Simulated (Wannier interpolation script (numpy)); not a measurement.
# Anomalous Hall conductivity of AlFe₃ from two sets of Wannier functions

AlFe₃, cubic, space group Fm3̄m (No. 225), a = 5.774 Å. One run (PBE with spin–orbit coupling in the unnamed code) was turned into two sets of Wannier functions: one by projecting on atomic orbitals, one whose spread was then minimised. The physics shouldn't depend on this choice, so the difference hints at the error of the interpolation and of the sums, which run over 96 × 96 × 96 and 64 × 64 × 64 points. Counted along the magnetisation, which points along a cube edge, with Fermi occupations at 300 K.

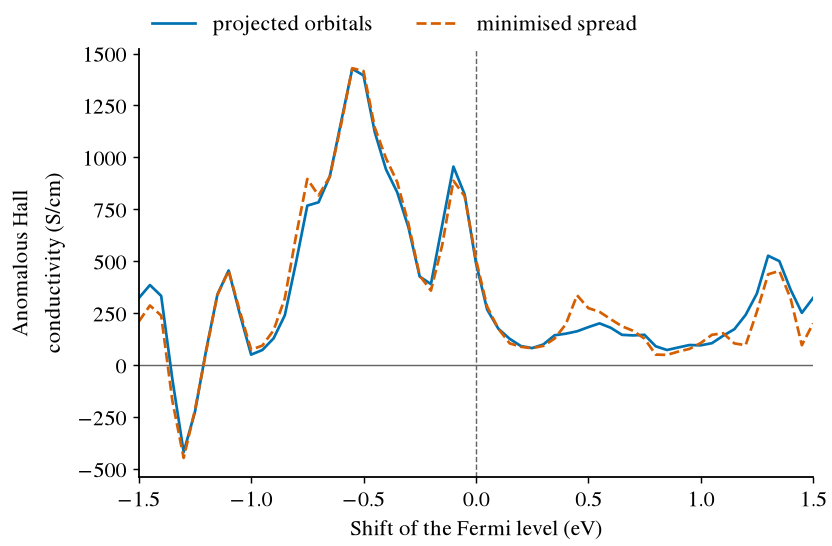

At the Fermi level the anomalous Hall conductivity is 494 with the projected orbitals and 510 S/cm with the minimised spread. Over the range shown the curves lie at most 174 S/cm apart, at +0.45 eV, or 12 % of the largest value. This is the intrinsic part alone; skew scattering and side jump are left out.

Values given without a source come from calculations.

Run times and hardware (Wannier interpolation script, PBE, spin-orbit, AlFe3, 4 atoms, k-mesh 4×4×4, cutoff 860 eV), all on 16 threads of Intel Xeon 6975P-C (Granite Rapids), shared host:

| run | wall time |
| --- | --- |
| sums over meshes up to 96×96×96 | 2.4 min |
| sums over meshes up to 28×28×28 | 20 s |

Each time is that of one step. Some steps read the files of earlier runs, which need not all be listed here.
